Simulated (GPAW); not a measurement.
# A GW chain in GPAW: Bi2SO2 (Pnnm), part 2 of 2

Aim: the G0W0 gap of Bi2SO2 (Pnnm) on LDA, step by step.

GPAW 26.7.0; LDA and many-body steps on it, plane waves. Known limits of the many-body steps: not at the basis limit; no spin-orbit coupling; coarse k mesh.

So far. Step 2 (Ground state): The gap is indirect, with the least direct gap 0.34 eV higher. Step 3 (Empty states on the mesh, 4×1×4 mesh, 609 bands): On this mesh the gap is 0.740 eV.

### Step 4. Screening and self-energy, 4×1×4 mesh, 278 bands, screening to 78 eV

G0W0 replaces the xc potential by the self-energy, built once from these orbitals. Only a window of levels is corrected, while the sums run over the empty bands that the input names.

This step: G0W0 on LDA, plane waves, PAW.

Contents of run.py:

```python
import json
import numpy as np
from gpaw.mpi import world
from gpaw.response.g0w0 import G0W0

gw = G0W0('full.gpw',
    filename='gw',
    kpts=[0, 6],
    bands=(46, 50),
    ecut=78,
    nbands=278,
    integrate_gamma='WS',
    ppa=True)
gw.calculate()
res = {mode: {k: v for k, v in r.items() if k != 'sigma_eskwn'}
       for mode, r in gw.all_results.items()}

if world.rank == 0:
    with open('result.json', 'w') as f:
        json.dump(res, f, default=lambda x: x.tolist())
```

Command:

```sh
mpirun -n 4 gpaw python run.py
```

Numbers of over 12 decimals in the logs are rounded to 6 here.

The log of the run:

```text
Using integrator: PointIntegrator
FrequencyGridDescriptor(from 0.000+0.000j to 0.000+27.211j eV, 2 points)
Nonperiodic BCs:  [False False False]
Using integrator: PointIntegrator
FrequencyGridDescriptor(from 0.000+0.000j to 0.000+27.211j eV, 2 points)
Nonperiodic BCs:  [False False False]
  ___  _ _ _
 |   || | | |
 | | || | | |
 |__ ||_____|
 |___|

BZ k-points: Symmetries present (total): 4

  [... matrices ...]
16 k-points: 4 x 1 x 4 Monkhorst-Pack grid + [1/8,0.000000,1/8]
9 k-points in the irreducible part of the Brillouin zone
       k-points in crystal coordinates                weights
   0:     0.00000000    0.00000000    0.00000000          1/16
   1:     0.00000000    0.00000000    0.25000000          2/16
   2:     0.00000000    0.00000000    0.50000000          1/16
   3:     0.25000000    0.00000000    0.00000000          2/16
   4:     0.25000000    0.00000000    0.25000000          4/16
   5:     0.25000000    0.00000000    0.50000000          2/16
   6:     0.50000000    0.00000000    0.00000000          1/16
   7:     0.50000000    0.00000000    0.25000000          2/16
   8:     0.50000000    0.00000000    0.50000000          1/16

Distributing spins, k-points and bands (1 x 2 x 4) over 4 processes
Number of blocks: 1

Quasi particle states:
k-points (IBZ indices): [0, 6]
Band range: (46, 50)
  [... matrices ...]
Computational parameters:
Plane wave cut-off: 78 eV
Number of bands: 278
Coulomb cutoff: None
Broadening: 0.1 eV

fxc modes: GW
Kernel: RPA
Using Godby-Needs plasmon-pole approximation:
  Fitting energy: i*E0, E0 = 1.000 Hartree
Summing all q:

Calculating screened Coulomb potential
No Coulomb truncation
FrequencyGridDescriptor(from 0.000+0.000j to 0.000+27.211j eV, 2 points)
Removing empty qpoint cache files...

Calculating chi0 body with:
    Ground state adapter containing:
    Number of spins: 1
    Number of kpoints: 16
    Number of irreducible kpoints: 9
    Number of completely occupied states: 48
    Number of partially occupied states: 48
    Occupied states memory: 29.53125 M / cpu

    Linear response parametrization:
    q_c: [0.0, 0.0, 0.0]
    Number of frequency points: 2
    Planewave cutoff: 78.0
    Number of bands: 278
    Number of planewaves: 281
    Broadening (eta): 1e-06
    comm.size: 4
    kncomm.size: 4
    blockcomm.size: 1

    Memory estimate of potentially large arrays:
        chi0_wGG: 2.409698 M / cpu
Integrating chi0 body.

Symmetries of q_c:
    Direct symmetries (Uq -> q): 4
    Indirect symmetries (TUq -> q): 0
In total 4 allowed symmetries.

  [... matrices ...]
9 groups of equivalent kpoints. 43.75% reduction.

Integral kind: response function
Integrating chi0 head and wings.

Symmetries of q_c:
    Direct symmetries (Uq -> q): 4
    Indirect symmetries (TUq -> q): 0
In total 4 allowed symmetries.

  [... matrices ...]
9 groups of equivalent kpoints. 43.75% reduction.

Integral kind: response function wings

Calculating chi0 body with:
    Ground state adapter containing:
    Number of spins: 1
    Number of kpoints: 16
    Number of irreducible kpoints: 9
    Number of completely occupied states: 48
    Number of partially occupied states: 48
    Occupied states memory: 29.53125 M / cpu

    Linear response parametrization:
[... the further q-points ...]

Results:
f:      Occupation numbers
eps:     KS-eigenvalues [eV]
vxc:     KS vxc [eV]
exx:     Exact exchange [eV]
sigma:   Self-energies [eV]
dsigma:  Self-energy derivatives
Z:       Renormalization factors
qp:      QP-energies [eV]

k-point 0 (0): (0.000, 0.000, 0.000)                GW
band       f     eps     vxc     exx   sigma  dsigma       Z      qp
                                                                   GW
  46   1.000   6.100 -15.502 -18.245   2.598  -0.292   0.774   5.988
  47   1.000   6.188 -15.338 -17.497   2.086  -0.278   0.783   6.131
  48   0.000   7.261 -14.569 -10.665  -3.077  -0.227   0.815   7.935
  49   0.000   7.890 -14.978 -10.774  -3.078  -0.231   0.812   8.804

k-point 1 (6): (0.500, 0.000, 0.000)                GW
band       f     eps     vxc     exx   sigma  dsigma       Z      qp
                                                                   GW
  46   1.000   6.521 -17.837 -19.726   2.265  -0.282   0.780   6.814
  47   1.000   6.521 -17.837 -19.726   2.265  -0.282   0.780   6.814
  48   0.000   9.268 -15.828 -11.791  -3.015  -0.250   0.800  10.087
  49   0.000   9.268 -15.828 -11.791  -3.015  -0.250   0.800  10.087
```

Run time: 2.6 min. Hardware: 4 MPI ranks of AMD EPYC 9R14 (Zen 4), shared host; peak memory 2.8 GiB; 10 min of CPU time.

This step gave:

```yaml
g0w0_gap_on_the_points_computed: 1.121 eV
least_direct_g0w0_gap_on_the_computed_points: 1.804 eV
z_at_the_valence_top: 0.7800
z_at_the_conduction_bottom: 0.8152
starting_gap_on_the_mesh: 0.7403 eV
k_of_the_valence_top: 0.5, 0, 0
k_of_the_conduction_bottom: 0, 0, 0
```

The gap on the mesh goes from 0.74 eV to 1.12 eV, a correction of +0.38 eV.

Limits: finite bands, cutoff and mesh; model gap, bands may invert with spin-orbit coupling; no spin-orbit coupling; coarse k mesh. v1 is the top filled band, c1 the lowest empty one. Levels before and after the correction, in eV, zero at the valence-band top of each column:

```tsv
	conduction bottom	valence top
Kohn-Sham	0.74	0.00
G0W0	1.12	0.00
```

```tsv
	level	energy (eV)
Kohn-Sham	Γ v2	-0.421
Kohn-Sham	Γ v1	-0.333
Kohn-Sham	Γ c1	0.740
Kohn-Sham	Γ c2	1.369
Kohn-Sham	(0.5 0 0) v2-v1	0.000
Kohn-Sham	(0.5 0 0) c1-c2	2.747
G0W0	Γ v2	-0.826
G0W0	Γ v1	-0.683
G0W0	Γ c1	1.121
G0W0	Γ c2	1.990
G0W0	(0.5 0 0) v2-v1	0.000
G0W0	(0.5 0 0) c1-c2	3.273
```

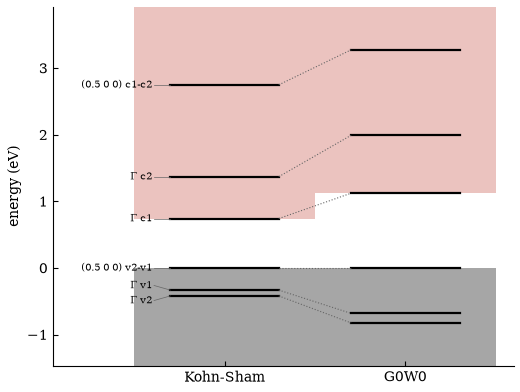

Levels before and after the correction. Shaded: valence and conduction bands.

### Step 5. Where the time went

Times are wall times on 4 MPI ranks of AMD EPYC 9R14 (Zen 4), shared host, good to a factor of about two.

```tsv
step	time	share	memory (GiB)
ground state	1.7 min	18 %	1.2
empty states on the mesh	5.2 min	55 %	12
screening and self-energy	2.6 min	27 %	2.8
```

### Step 6. What came out

- LDA gap: 0.74 eV, indirect
- G0W0 gap on the mesh: 1.12 eV
- GW settings: 4×1×4 mesh, 278 bands, screening to 78 eV, Godby-Needs plasmon pole
- known limits: not at the basis limit; no spin-orbit coupling; coarse k mesh

What this shows: G0W0 moves the gap on the mesh from 0.74 eV to 1.12 eV (+0.38 eV), with Z of 0.78 and 0.82 at the edges. Only 2 of the mesh's irreducible points were corrected, so a valley elsewhere could overtake. The dearest step here is «empty states on the mesh». Bands and cutoff are finite, so the gap is not at the basis limit. The miss can reach some tenths of an eV and take either sign; the mesh is an error of its own. These stock PAW sets were not made for GW. In the G0W0 run levels were corrected at 2 k points alone, so a gap called «on the mesh» is the least over those, and an edge elsewhere would be missed. The 4×1×4 mesh is coarse for this cell, which bears on the long-range parts of exchange and screening. Where an edge is built on 6p states of lead, bismuth or thallium, scalar-relativistic gaps usually stand too wide, by a few tenths to over one eV. The many-body steps are scalar-relativistic: spin-orbit coupling is not in them.

[Paths, hosts, dates, memory and timing lines, banners, echoed tables and standing remarks are left out of the program output.]

[Logs are printed without paths, hosts, clocks, repeated set-up lines and the standing remarks that a program may print on its own settings, such as how far it seeks lower states.]

[Runs of the session that timed out or met a known fault of the program may be left out.]

[Hosts, paths, dates, database ids (printed as entryN), source tags and the programs' standing remarks are cut or masked in the printed files.]
